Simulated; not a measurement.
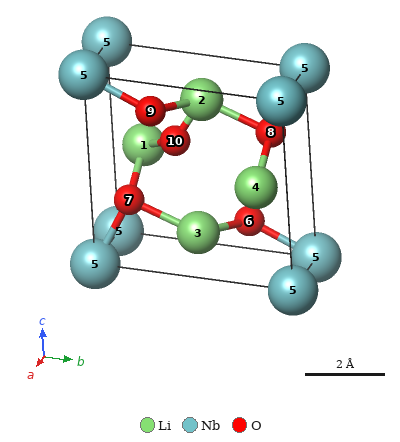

*The structure as given in the input (ball-and-stick view of the reduced cell, seen slightly off an axis; atoms are numbered from 1 in the order of the input). An atom can appear more than once, as a periodic image.*

Li₄NbO₅ (charge −2): single-point calculation

- system: Li₄NbO₅ (defect cell, 10 atoms in the cell, total charge −2)
- method: DFT PBE, scalar-relativistic, plane waves, PAW, PAW set soft_1, no spin polarisation

The structure derives from a Materials Project entry. Figures and captions count atoms from 1; the log counts them from 0 in places.

Input file
```yaml
crystal:
  lattice:
    - [-3.8511876476, 3.8511876476, 1.6478617647]
    - [3.8511876476, -3.8511876476, 1.6478617647]
    - [3.8511876476, 3.8511876476, -1.6478617647]
  atoms:
    - { symbol: Li, position: [0.3340188154, 0.1578391984, 0.4918580138] }
    - { symbol: Li, position: [0.8421608016, 0.3340188154, 0.1761796169] }
    - { symbol: Li, position: [0.1578391984, 0.6659811846, 0.8238203831] }
    - { symbol: Li, position: [0.6659811846, 0.8421608016, 0.5081419862] }
    - { symbol: Nb, position: [0.0, 0.0, 0.0] }
    - { symbol: O, position: [0.7594283594, 0.0788716348, 0.8382999942] }
    - { symbol: O, position: [0.9211283652, 0.7594283594, 0.6805567245] }
    - { symbol: O, position: [0.0788716348, 0.2405716406, 0.3194432755] }
    - { symbol: O, position: [0.2405716406, 0.9211283652, 0.1617000058] }
    - { symbol: O, position: [0.8816940609, -0.499314518, -0.6176204571] }
total_charge: -2
basis:
  ecutwfc: 420
kpoints:
  mp_grid: { grid: [8, 8, 8] }
hamiltonian:
  xc: pbe
  pseudopotentials: { kind: paw, paw: { folder: soft_1 } }
scf:
  occupations: { method: gaussian, width: 0.05 }
output:
  forces: true
  stress: true
  eigenvalues: true
  write_density: true
  write_potential: true
  elf: true
  volumetric_format: npy
```

Run on 4 threads of Intel Xeon @ 3.00GHz (Skylake/Cascade Lake), 12 GiB of memory available, shared host.

Run as:
```bash
dft run input.yaml --threads 4 --pin off --max-ram 8192MiB --backend cpu --events-out ev --progress --plain --runs-dir out
```

What the program printed
```
Engine: dft, x86_64-unknown-linux-gnu
Pseudopotentials: kind: paw
Pseudopotential: Li, paw, valence charge 3, recommended cutoff 420 eV (normal), [file]
Pseudopotential: Nb, paw, valence charge 13, recommended cutoff 420 eV (normal), [file]
Pseudopotential: O, paw, valence charge 6, recommended cutoff 420 eV (normal), [file]
Functional definition: PBE
  parameter kappa = 0.804
  parameter beta = 0.06672455060314922
  exchange = pbe_x(kappa = kappa, mu = beta*pi^2/3)
  correlation = pbe_c(beta = beta)
Crystal: 10 atoms, lattice volume = 97.762 Å³
Basis set: ecut = 420 eV, 1921 PW (Γ), exchange–correlation on 80×80×80 points (8 copies of the dense FFT grid, shifted against one another)
Bands: 39, of which v1, the nominal top of the filled ones, is band 29 counted from 1 (28 counted from 0)
Symmetry: 2 space group operations
Space group: Cm (ITA 8), of the structure as read, at distance tolerance 4.6e-5 Å
k-points: 150 of 512 (time reversal used)
Non-local potential: Li, projectors of the file, l = 0: 3, l = 1: 2, l = 2: 1
Non-local potential: Nb, projectors of the file, l = 0: 3, l = 1: 2, l = 2: 2, l = 3: 1
Non-local potential: O, projectors of the file, l = 0: 2, l = 1: 2, l = 2: 1
PAW form: soft (Blöchl's): semilocal exchange-correlation on the pseudo side does not see the compensation charge
PAW one-centre angular grid: Li, 110 points (default); XC on 96 Gauss nodes
PAW one-centre angular grid: Nb, 590 points (default); XC on 64 Gauss nodes
PAW one-centre angular grid: O, 110 points (default); XC on 64 Gauss nodes
Initial density: superposition of atomic densities (chi_scale 0.1, normalization cell, long waves kept (reshape's long-wave potential 0.20 eV rms))
Initial wavefunctions: pseudopotential atomic-orbital guess
Functional: x = pbe(κ = 0.804, μ = 0.2195149727645171), c = pbe(β = 0.06672455060314922)
SCF iter   1: F=—  HF=-8195.606617 eV  |F-HF|=—  |Δ(HF+E_count)|=         —  Δρ=6.74e-2  dr2=4.51e0  ethr=3.10e-3  ⟨swp⟩=6.3  Hψ=25780  notcnv=0  defer=12
preconditioner: auto → Kerker (q_TF=auto, 2.494 Å⁻¹)  [metal: Δε(μ)=0.009 eV  Ē_g=12.704 eV  σ=0.050 eV  W_gap=0.10  n_scr=20 (ndim 8)  ℏωp=24.0 eV  f_vac=0.000  D(μ)=5.46/eV (n_scr^D=52)]
SCF iter   2: F=—  HF=-8194.756178 eV  |F-HF|=—  |Δ(HF+E_count)|=   8.50e-1  Δρ=3.49e-2  dr2=1.68e0  ethr=3.10e-3  ⟨swp⟩=3.0  Hψ=10560  notcnv=0  defer=610
SCF iter   3: F=—  HF=-8194.672290 eV  |F-HF|=—  |Δ(HF+E_count)|=   8.39e-2  Δρ=7.86e-3  dr2=6.64e-2  ethr=2.94e-3  ⟨swp⟩=2.2  Hψ=8203  notcnv=0  defer=610
SCF iter   4: F=—  HF=-8194.669113 eV  |F-HF|=—  |Δ(HF+E_count)|=   3.18e-3  Δρ=2.63e-3  dr2=1.37e-2  ethr=1.16e-4  ⟨swp⟩=2.3  Hψ=8258  notcnv=0  defer=568
SCF iter   5: F=—  HF=-8194.669473 eV  |F-HF|=—  |Δ(HF+E_count)|=   3.60e-4  Δρ=8.35e-4  dr2=1.95e-3  ethr=2.40e-5  ⟨swp⟩=2.8  Hψ=8011  notcnv=0  defer=576
SCF iter   6: F=—  HF=-8194.669381 eV  |F-HF|=—  |Δ(HF+E_count)|=   9.19e-5  Δρ=3.54e-4  dr2=3.10e-4  ethr=3.42e-6  ⟨swp⟩=2.4  Hψ=8404  notcnv=0  defer=572
SCF iter   7: F=—  HF=-8194.669356 eV  |F-HF|=—  |Δ(HF+E_count)|=   2.51e-5  Δρ=1.28e-4  dr2=2.63e-5  ethr=5.43e-7  ⟨swp⟩=1.5  Hψ=5977  notcnv=0  defer=570
SCF iter   8: F=—  HF=-8194.669398 eV  |F-HF|=—  |Δ(HF+E_count)|=   4.21e-5  Δρ=4.13e-5  dr2=3.85e-6  ethr=4.62e-8  ⟨swp⟩=2.4  Hψ=8102  notcnv=0  defer=570
SCF iter   9: F=—  HF=-8194.669398 eV  |F-HF|=—  |Δ(HF+E_count)|=   4.95e-7  Δρ=1.33e-5  dr2=3.88e-7  ethr=6.75e-9  ⟨swp⟩=2.3  Hψ=7814  notcnv=0  defer=570
SCF iter  10: F=-8194.669398 eV  HF=-8194.669398 eV  |F-HF|=2.04e-8  |Δ(HF+E_count)|=  7.29e-10  Δρ=4.42e-6  dr2=4.15e-8  ethr=1.75e-10  ⟨swp⟩=14.5  Hψ=37225  notcnv=0
SCF 1 converged in 10 iterations: F = -8194.669398 eV  dr2 = 4.15e-8
  greatest PAW one-centre occupation: 1.001 electrons in one spin orbital (limit 2), on the Li atom at site 1 (counted from 0), in its partial waves of l = 0
```

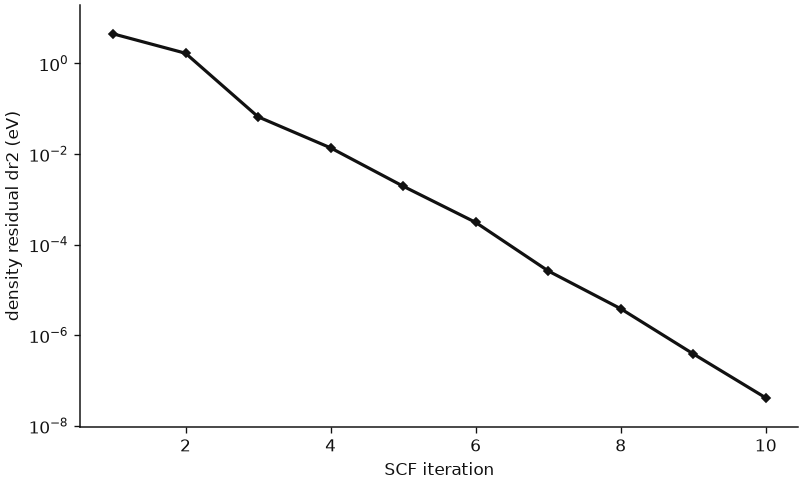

*Convergence of the self-consistent field: density residual dr2 against the SCF iteration.*

The residual falls at every step.

```
SCF converged after 10 iterations
Free energy (F): -8194.669398 eV
Harris-Foulkes:  -8194.669398 eV  (|F-HF|=2.04e-8)
Internal energy: -8194.660563 eV  (E = F + TS)
E sigma→0 (E₀):  -8194.664980 eV
Entropy (-TS):   -0.008836 eV (-0.884 meV/atom)
Fermi energy:    8.126224 eV
--- Per-component energies (eV) ---
  E_band       = -528.659769
  E_kinetic    = 1330.075836
  E_local      = -3392.518305  (includes V_loc(G=0)·N_el)
  E_nonlocal   = 285.684386
  E_hartree    = 1196.100547
  E_xc         = -583.246250
  E_vxc        = -734.668369  (∫ρ·V_xc dr)
  E_paw        = -3996.102753  (= ΣΔE_a)
  E_vpaw       = -409.441310  (= ΣTr[D̂ρ^β])
  E_aug_tail   = 0.004952  (compensation charges beyond the density's cutoff)
  E_ewald      = -3034.658975
  E_smearing   = -0.008836  (= −TS)
  E_closure    = 0.000000  (closes the sum)
  E_deformation_potential = -33.099408  (in the stress; not in F)
  Σ components = -8194.669398   (vs F -8194.669398, Δ=0.00e0)
--- Forces (eV/Å), atoms counted from 1 ---
  atom   1  Li    -1.18494603     0.37171849     0.00000000
  atom   2  Li    -9.49222047    -2.11219290     0.00000000
  atom   3  Li    -0.27076094    -0.61394116     0.00000000
  atom   4  Li     0.19293118    -0.40607089    -0.00000000
  atom   5  Nb    -1.32456195     2.26605452     0.00000000
  atom   6  O      0.48777710    -1.65355807    -0.00000000
  atom   7  O      4.45985166     0.01607216    -0.00000000
  atom   8  O     -0.14419966     1.26103573     0.00000000
  atom   9  O     -2.46558189    -4.15515347     0.00000000
  atom  10  O      9.74173918     5.02603457    -0.00000000
  max |Σ_I F_I| component: 2.82e-5 eV/Å
--- Stress (GPa, compression-positive) ---
       25.414740      10.037672      -0.000000
       10.037672      -6.657661      -0.000000
       -0.000000      -0.000000      -9.090763
  P = ⅓ Tr σ = 3.2221 GPa (32.221 kbar)
--- Band table (eV; the first three rows and the last of 150) ---
  k-point 0: bands = ["-48.1101", "-38.6451", "-38.3995", "-37.6259", "-36.6279", "-24.6328", "-24.4875", "-23.9415", "-11.7730", "-11.3301", "-10.7138", "-10.4844", "-7.6431", "0.6901", "1.8896", "2.2154", "2.7389", "2.7398", "3.0079", "3.2225", "3.5825", "3.9304", "4.0647", "4.4475", "4.7930", "4.8787", "6.7057", "7.8685", "8.0455", "9.7225", "9.9979", "10.0251", "11.8546", "12.1864", "13.2408", "14.8769", "15.3463", "16.2139", "17.0009"]
  k-point 1: bands = ["-48.1101", "-38.6451", "-38.3995", "-37.6259", "-36.6279", "-24.6328", "-24.4875", "-23.9415", "-11.7473", "-11.3360", "-10.7306", "-10.4989", "-7.6298", "0.7385", "1.7689", "2.2986", "2.6890", "2.7271", "3.0171", "3.3279", "3.6288", "3.8137", "4.0246", "4.4668", "4.7840", "4.8702", "6.7467", "7.8440", "8.0544", "9.7251", "9.9905", "10.0422", "11.8478", "12.2101", "13.2633", "14.8831", "15.3348", "16.1995", "17.0361"]
  k-point 2: bands = ["-48.1101", "-38.6452", "-38.3994", "-37.6259", "-36.6279", "-24.6327", "-24.4875", "-23.9415", "-11.6769", "-11.3505", "-10.7965", "-10.5157", "-7.5990", "0.8707", "1.6437", "2.2153", "2.6840", "2.6971", "3.0868", "3.4173", "3.6961", "3.7199", "3.9398", "4.5266", "4.6979", "4.8661", "6.8388", "7.7843", "8.0597", "9.7337", "9.9820", "10.0806", "11.8354", "12.2510", "13.3087", "14.8150", "15.4422", "16.2006", "17.1057"]
  k-point 149: bands = ["-48.1101", "-38.6451", "-38.3996", "-37.6260", "-36.6281", "-24.6327", "-24.4870", "-23.9416", "-11.4891", "-11.4131", "-10.8275", "-10.6245", "-7.6336", "1.4387", "2.0425", "2.1251", "2.5839", "2.7751", "2.8087", "3.2520", "3.3862", "3.6073", "3.9949", "4.1972", "4.5119", "4.9411", "6.8372", "7.7357", "8.1073", "9.7371", "10.0990", "10.1557", "12.1071", "12.5946", "13.2401", "14.5619", "15.9723", "17.1035", "17.3304"]
```

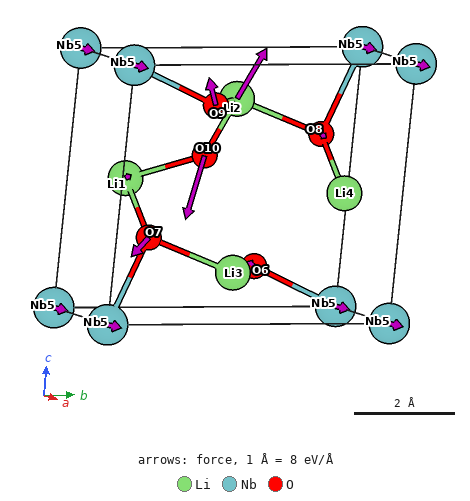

*Forces on the atoms as pink arrows (ball-and-stick view of the reduced cell, seen slightly off an axis; atoms are numbered from 1 in the order of the input); the smallest are left out.*

The largest act on O10 (10.96 eV/Å); Li2 (9.72 eV/Å); O9 (4.83 eV/Å); O7 (4.46 eV/Å). The geometry is not a stationary point of this energy.

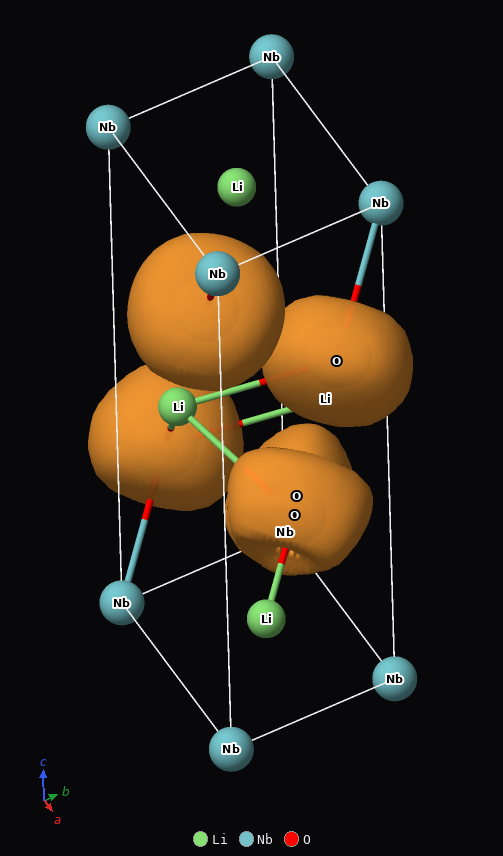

*Isosurface of the ELF at 0.7 (orange), seen slightly off an axis. Only the valence region is drawn (cores and ρ < 0.01 e/Å³ removed). Sticks mark near contacts. The outline is the calculation cell.*

Along the contacts the grid gives the following. Li–O (1.32 Å): the ELF is about 0.70 at the midpoint. Nb–O (1.95 Å): the ELF peaks at about 0.80 in the valence shell of O, 0.6 Å from its nucleus, and drops to about 0.30 between the two atoms (a polar contact without a shared pair, in a metal). The fields are those of the smooth PAW valence density.

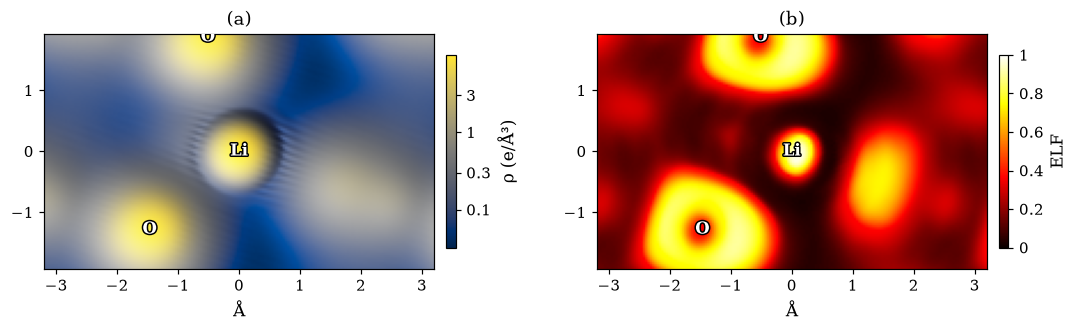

*(a) valence electron density; (b) ELF on the (001) plane of the calculation cell.*

Away from the nuclei the density in this plane falls to 0.03 e/Å³ at its lowest. The strong features right at Li lie inside the PAW spheres (semicore, d or f shells) and say nothing about bonding.

Summary

| quantity | value |
| --- | --- |
| outcome | converged |
| electrons treated | 57 |
| free energy | −8194.6694 eV |
| Fermi energy | 8.126 eV |
| gap on the k-point mesh | none (metallic) |
| pressure | 3.22 GPa |
| largest force (length of the vector) | 10.962 eV/Å |
| wall time | 15 s (CPU time 59 s) |
| peak memory | 0.74 GiB |

Notes

The cell is charged and computed with a neutralising background, so its energy and pressure depend on the cell and aren't those of a real crystal. The cell holds an odd number of electrons but the run has no spin polarisation, so a band is left half filled.
